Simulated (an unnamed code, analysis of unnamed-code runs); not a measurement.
# V_H in MgH2 (P4_2/mnm), charge 0, part 2 of 2

Wanted: the geometry of V_H at charge 0 in MgH2 (P4_2/mnm), and the states that it brings. We take a cell of 144 host atoms with 1 H taken out.

unnamed code; plane-wave PAW DFT, PBEsol; relaxation and single points of a defect supercell.

So far: The starting structure; Geometry, PBEsol.

### Step 3. Single point

Level of this step: plane-wave PAW DFT, PBEsol; single point of a neutral defect supercell on the structure relaxed with PBEsol (unnamed code).

This run also reports how far each state near the gap is spread, and the spin density at the nuclei.

Input file q0_M1.point/input.yaml:

```yaml
crystal:
  checkpoint: "../q0_M1.relax_smeared.run"
  host: checkpoint
basis:
  ecutwfc: 420
  xc_grid: 2
hamiltonian:
  xc: pbesol
kpoints:
  mp_grid: { grid: [1, 1, 1] }
magnetization:
  spin_polarized: true
  initial_magnetization: 1
  spin_locking: { lock_magnetization: hard }
scf:
  occupations: { method: fermi_dirac, width: 0.01 }
  max_iter: 60
output:
  forces: true
  eigenvalues: true
  charged_corrections:
    epsilon: [4.16, 4.16, 4.21]
    static_epsilon: [11.89, 11.89, 8.5]
    defect_position: [0.472772, 0.518152, 0.625]
  eigenstates: { localisation: true }
  populations: true
  efg: {}
  band_densities: [{ bands: [v1, v1] }, { bands: [c1, c1] }]
  write_density: true
  write_potential: true
  volumetric_format: npy
  elf: true
checkpoint:
  read: "../q0_M1.relax_smeared.run"
  write: "../q0_M1.point.run"
  compress: false
  write_wavefunctions: false
  write_every: 100000
```

Started as:

```bash
> dft run input.yaml --threads 4 --pin off --max-ram 7536MiB --backend cpu --events-out ev --progress --plain --runs-dir out
```

Numbers of over 12 decimals in the logs are rounded to 6 here.

Output:

```text
[...]
crystal.checkpoint: the structure is that of <dir>, a `relax` run, at its step 5: its result, under pbesol at a charge of 0 e; 143 atoms read, 0 with a starting moment; crystal.structure_sha256 for this input is
[...]
Crystal: 143 atoms, lattice volume = 1446.977 Å³
Basis set: ecut = 420 eV, 28237 PW (Γ), exchange–correlation on 150×240×180 points (8 copies of the dense FFT grid, shifted against one another)
Bands: 431, of which v1, the nominal top of the filled ones, is band 288 counted from 1 (287 counted from 0)
Symmetry: 1 space group operations
[...]
k-points: 1
[...]
Starting moments: Σ|m| = 1 μB on 143 of 143 sites; this step starts from the density that it was given
[...]
SCF iter   1: F=—  HF=-93289.908483 eV  |F-HF|=—  |Δ(HF+E_count)|=         —  Δρ=3.24e-7 (↑3.17e-7 ↓3.24e-7)  dr2=4.85e-9  dr2_m=1.67e-11  M=1.000 μB ∫|m|=1.051 μB  β_m=0.30  ethr=2.67e-12  ⟨swp⟩=5.0  Hψ=2018  notcnv=0
[...]
SCF iter   2: F=-93289.908483 eV  HF=-93289.908483 eV  |F-HF|=1.40e-9  |Δ(HF+E_count)|=   1.00e-9  Δρ=2.39e-7 (↑2.34e-7 ↓2.39e-7)  dr2=2.73e-9  dr2_m=1.00e-11  M=1.000 μB ∫|m|=1.051 μB  ethr=1.00e-12  ⟨swp⟩=5.0  Hψ=2786  notcnv=0
SCF 1 converged in 2 iterations: F = -93289.908483 eV  dr2 = 2.73e-9
[...]
SCF converged after 2 iterations
Magnetization: 1.0000 μB (288.0000 up, 287.0000 down)
Absolute magnetization: 1.0508 μB (∫|ρ↑−ρ↓|, with the PAW one-centre terms)
[...]
Per-site moments (μB) at R_I (Å): [(0.000114717, 0.795015), (7.041856643210307e-5, 0.795461), (1.531065611508294e-5, 0.795392), [... 140 left out ...]
Free energy (F): -93289.908483 eV
[...]
Internal energy: -93289.908483 eV  (E = F + TS)
E sigma→0 (E₀):  -93289.908483 eV
Fermi energy:    4.686802 (↑ 4.895402, ↓ 3.594080) eV
[...]
--- Forces (eV/Å), atoms counted from 1 ---
  atom   1  Mg     0.00683943     0.00116593     0.00232975
  atom   2  Mg    -0.00025868    -0.00291537     0.00111223
  [... 37 atoms left out ...]
  atom  40  Mg     0.00399830     0.00012509    -0.00077441
  [... 1 atom left out ...]
  atom  42  H      0.00010126     0.00003426     0.00188233
  [... 4 atoms left out ...]
  atom  47  H      0.00094000    -0.00177119    -0.00091116
  [... 57 atoms left out ...]
  atom 105  H      0.00221396     0.00182944    -0.00235920
  [... 2 atoms left out ...]
  atom 108  Mg     0.00167864    -0.00083766     0.00033315
  [... 3 atoms left out ...]
  atom 112  H      0.00135985    -0.00092237     0.00127497
  atom 113  H     -0.00080927    -0.00232390    -0.00293732
  [... 2 atoms left out ...]
  atom 116  H      0.00261080    -0.00104056     0.00218081
  [... 7 atoms left out ...]
  atom 124  H     -0.00169619     0.00211328    -0.00092903
  [... 9 atoms left out ...]
  atom 134  Mg    -0.00018609     0.00123472    -0.00140075
  [... 9 atoms left out ...]
  max |Σ_I F_I| component: 1.37e-5 eV/Å
--- PAW observables at the nuclei: V_zz in 10²¹ V/m², potentials from the cell's mean, atoms counted from 1 ---
  [... 78 lines on atoms farther from the defect left out ...]
  atom  40  Mg V_zz =    +0.904904   η = 0.2072   by run symmetry: allowed
            electrostatic potential = -1096.998198 V   contact ρ = 7763.219279 e/Å³   contact ρ_s (e/Å³): all electrons +0.806640, valence +0.801457
  [... 2 lines on atoms farther from the defect left out ...]
  atom  42  H  V_zz =    -0.543084   η = 0.6103   by run symmetry: allowed
[...]
atom  47  H  V_zz =    -0.521273   η = 0.3603   by run symmetry: allowed
[...]
atom 105  H  V_zz =    -0.549877   η = 0.6062   by run symmetry: allowed
[...]
atom 108  Mg V_zz =    -0.842763   η = 0.4437   by run symmetry: allowed
[...]
atom 112  H  V_zz =    -0.549490   η = 0.6055   by run symmetry: allowed
[...]
atom 113  H  V_zz =    -0.550342   η = 0.6033   by run symmetry: allowed
[...]
atom 116  H  V_zz =    -0.549371   η = 0.6086   by run symmetry: allowed
[...]
atom 124  H  V_zz =    -0.543424   η = 0.6041   by run symmetry: allowed
[...]
atom 134  Mg V_zz =    +0.927579   η = 0.1974   by run symmetry: allowed
[...]
--- Band table (eV) ---
[...]
--- Löwdin populations: 143 sites ---
  site symbol       q [e]    m [muB]
     0     Mg      8.5638     0.0003
     1     Mg      8.5637     0.0002
  [... 37 atoms left out ...]
    39     Mg      8.6805     0.1315
  [... 1 atom left out ...]
    41      H      1.6703     0.0106
  [... 4 atoms left out ...]
    46      H      1.6666     0.0329
  [... 57 atoms left out ...]
   104      H      1.6714     0.0103
  [... 2 atoms left out ...]
   107     Mg      8.6967     0.1611
  [... 3 atoms left out ...]
   111      H      1.6710     0.0123
   112      H      1.6715     0.0099
  [... 2 atoms left out ...]
   115      H      1.6709     0.0115
  [... 7 atoms left out ...]
   123      H      1.6704     0.0116
  [... 9 atoms left out ...]
   133     Mg      8.6847     0.1311
  [... 9 atoms left out ...]
  spilling = 0.007632 (of n_electrons = 575.000000)
--- Band densities, each state counted as filled ---
  window                                       electrons  max residual (eV)  cut levels
  bands: [v1, v1]                    1.000000 + 1.000000             2.5e-5           0
  bands: [c1, c1]                    1.000000 + 1.000000             4.1e-6           0
```

The job ended after 18 s (4 threads of Intel Xeon 6975P-C (Granite Rapids), shared host; peak memory 3.5 GiB; 69 s of CPU time).

States next to the filling edge at the first k-point, on the run's own zero (eigenstates.tsv). The participation number counts the atoms that a state is spread over, of 143; bands count from 0.

```tsv
spin	band	energy (eV)	occupation	participation	largest share on	share
down	281	1.677	1.00	48.4	H6	0.05
down	282	1.678	1.00	42.4	H9	0.05
down	283	1.680	1.00	73.0	H57	0.03
down	284	1.683	1.00	41.2	H105	0.05
down	285	1.923	1.00	67.2	H130	0.04
down	286	1.961	1.00	74.5	H106	0.02
down	287	5.226	0.00	17.4	Mg108	0.13
down	288	5.670	0.00	113.3	Mg74	0.01
down	289	5.678	0.00	110.0	Mg108	0.02
down	290	5.872	0.00	129.7	H128	0.01
down	291	5.875	0.00	128.5	H139	0.01
up	282	1.671	1.00	42.0	H101	0.06
up	283	1.673	1.00	47.6	H10	0.05
up	284	1.675	1.00	39.3	H22	0.05
up	285	1.916	1.00	66.2	H130	0.04
up	286	1.956	1.00	74.3	H71	0.02
up	287	4.147	1.00	12.4	Mg108	0.16
up	288	5.649	0.00	113.2	Mg40	0.02
up	289	5.653	0.00	112.9	Mg108	0.02
up	290	5.851	0.00	133.3	H113	0.01
up	291	5.851	0.00	133.3	H45	0.01
up	292	6.298	0.00	118.3	H95	0.01
```

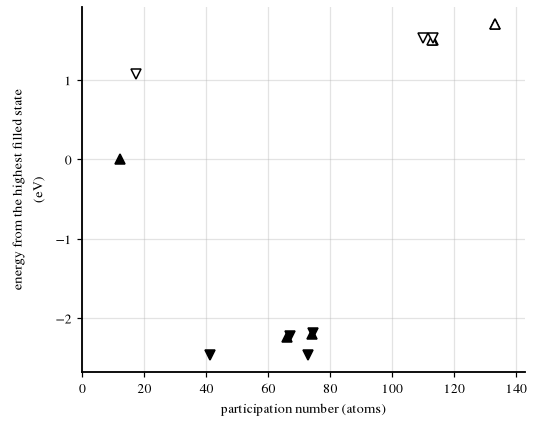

States next to the filling edge at the first k-point: energy against spread. Filled marks are occupied, open marks empty; triangles up and down are the spins.

Under PBEsol at the zone centre alone, the highest filled state is spin up, spread over 12 of 143 atoms, and the lowest empty one, 1.08 eV above it, is spin down, spread over 17 of 143 atoms.

Löwdin populations of the atoms near the centre, and their excess over far atoms of the same element, which can also hold differences between inequivalent host sites (the log counts sites from 0):

```tsv
atom	distance from the centre (Å)	electrons	excess
Mg108	1.91	8.697	0.132
Mg40	1.96	8.681	0.116
Mg134	1.96	8.685	0.120
H47	2.44	1.667	-0.008
H116	2.72	1.671	-0.004
H105	2.72	1.671	-0.004
H42	2.73	1.670	-0.005
H113	2.73	1.672	-0.003
```

The atoms' spheres hold 0.18 of the 1 μB, none over 0.02 μB.

Contact couplings A = (2/3) μ0 ge μB gN μN ρs / (2S h), for each element's most abundant magnetic isotope:

```tsv
atom	isotope	distance from the centre (Å)	contact spin density (e/Å³)	A (MHz)
Mg108	25Mg	1.91	0.891	-36.1
Mg40	25Mg	1.96	0.807	-32.7
Mg134	25Mg	1.96	0.794	-32.2
H47	1H	2.44	0.0344	22.8
H112	1H	2.73	0.0241	15.9
H116	1H	2.72	0.0214	14.2
H124	1H	2.73	0.0208	13.8
H36	1H	6.79	0.0197	13.0
H45	1H	2.74	0.0196	13.0
H140	1H	2.74	0.0195	12.9
```

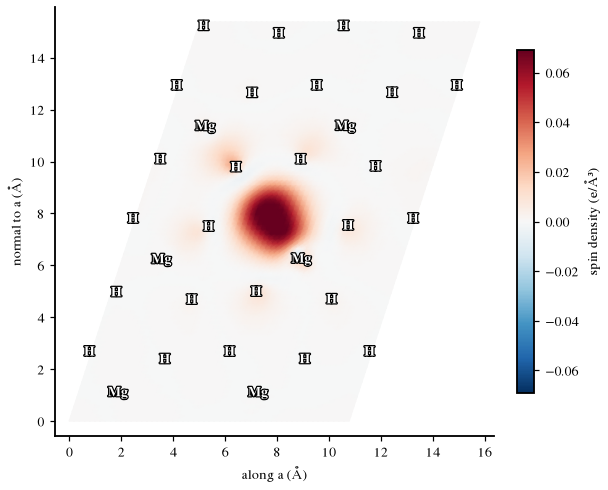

Spin density in the ab plane at fractional z = 0.625, through the centre, with atoms of Mg and H within 0.45 Å of it.

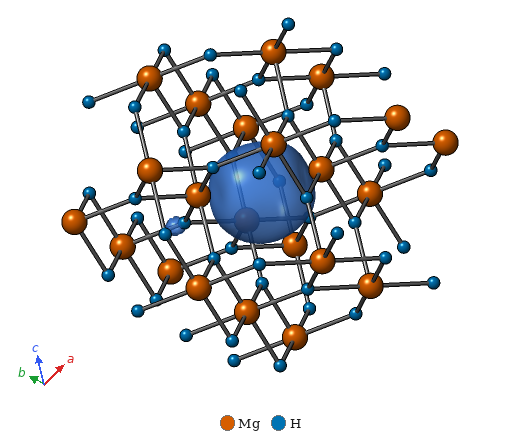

Surface of spin density = 0.018 e/Å³, which holds about 50 % of the integral of its size. Atoms within 5.5 Å of the centre are drawn.

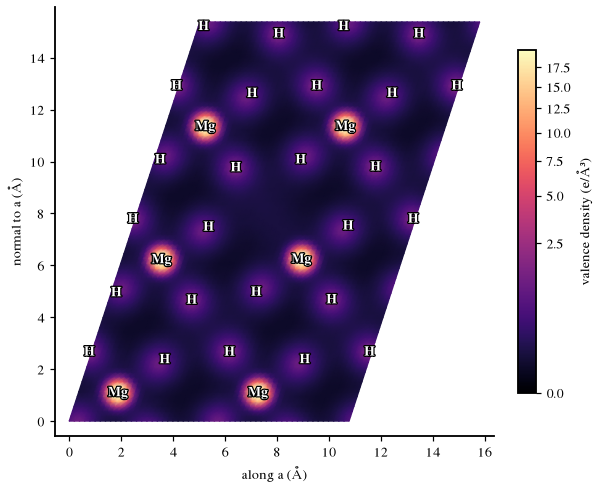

Valence density in the ab plane at fractional z = 0.625, through the centre, with atoms of Mg and H within 0.45 Å of it. It is the smooth field of the valence electrons, not physical close to the nuclei. The colour scale is stretched toward low values.

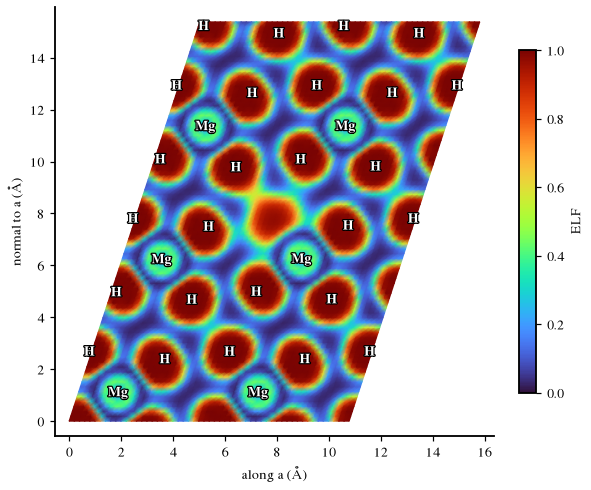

ELF in the ab plane at fractional z = 0.625, through the centre, with atoms of Mg and H within 0.45 Å of it. It is the smooth field of the valence electrons, not physical close to the nuclei.

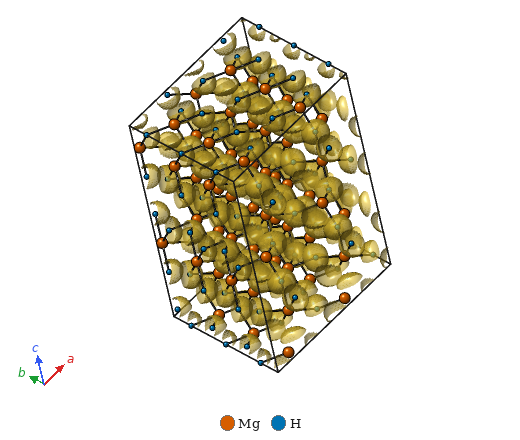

Surface of ELF = 0.85. Bonds to atoms that aren't drawn are left out.

From the caveats of place-levels on the PBEsol run of this state at the zone centre alone, each cut to its opening words:

- charge 0 (1 μB): its only k-point is the zone centre, where a defect's energies can be off by tenths of an eV or more
- charge 0 (1 μB): flagged: stability check not made

### Step 4. Outcome

- charge: 0
- total moment: 1.00 μB, locked in the input
- energy gained in the first finished relaxation of this state as set up: 0.92 eV, from the randomly displaced start
- largest displacement from the ideal sites: 0.03 Å
- atoms nearest to the centre: Mg 1.91, Mg 1.96, Mg 1.96, H 2.44, H 2.72, H 2.72, H 2.73, H 2.73, H 2.73, H 2.73, H 2.74, H 2.74 Å
- highest filled state at the first k-point: spin up, spread over 12 of 143 atoms
- lowest empty state at the first k-point: 1.08 eV above it, spin down, spread over 17 of 143 atoms
- largest contact hyperfine coupling: -36 MHz (25Mg, Mg108)

**Reading.** At charge 0 the cell relaxes by 0.92 eV from its start (a figure that depends in part on that start) in its first finished relaxation; after the last one (PBEsol) atoms stand up to 0.03 Å from the ideal sites; at the first k-point the highest filled state is spread over 12 of 143 atoms and the lowest empty one lies 1.08 eV above it. place-levels (PBEsol) holds charge 0 at 1 μB. The energy fell by 0.923 eV from the randomly displaced start; against the sites as typed, H47 ends farthest off, by 0.03 Å. What this leaves open: sampling at the zone centre alone can move energies of charged and open-shell states by tenths of an eV or more in cells of this size; PBEsol makes the gap too small and tends to spread out bound carriers.

[Logs are printed without paths, hosts, clocks, repeated set-up lines and the standing remarks that a program may print on its own settings, such as how far it seeks lower states.]

[Hosts, paths, dates, database ids (printed as entryN), source tags and the programs' standing remarks are cut or masked in the printed files.]

[A defect's name tells the site on which it was built; relaxed atoms can leave that site.]

[For some hosts the program warned that the k-mesh of the response run may be too coarse for force constants and the static dielectric constant; such warnings are not shown here.]
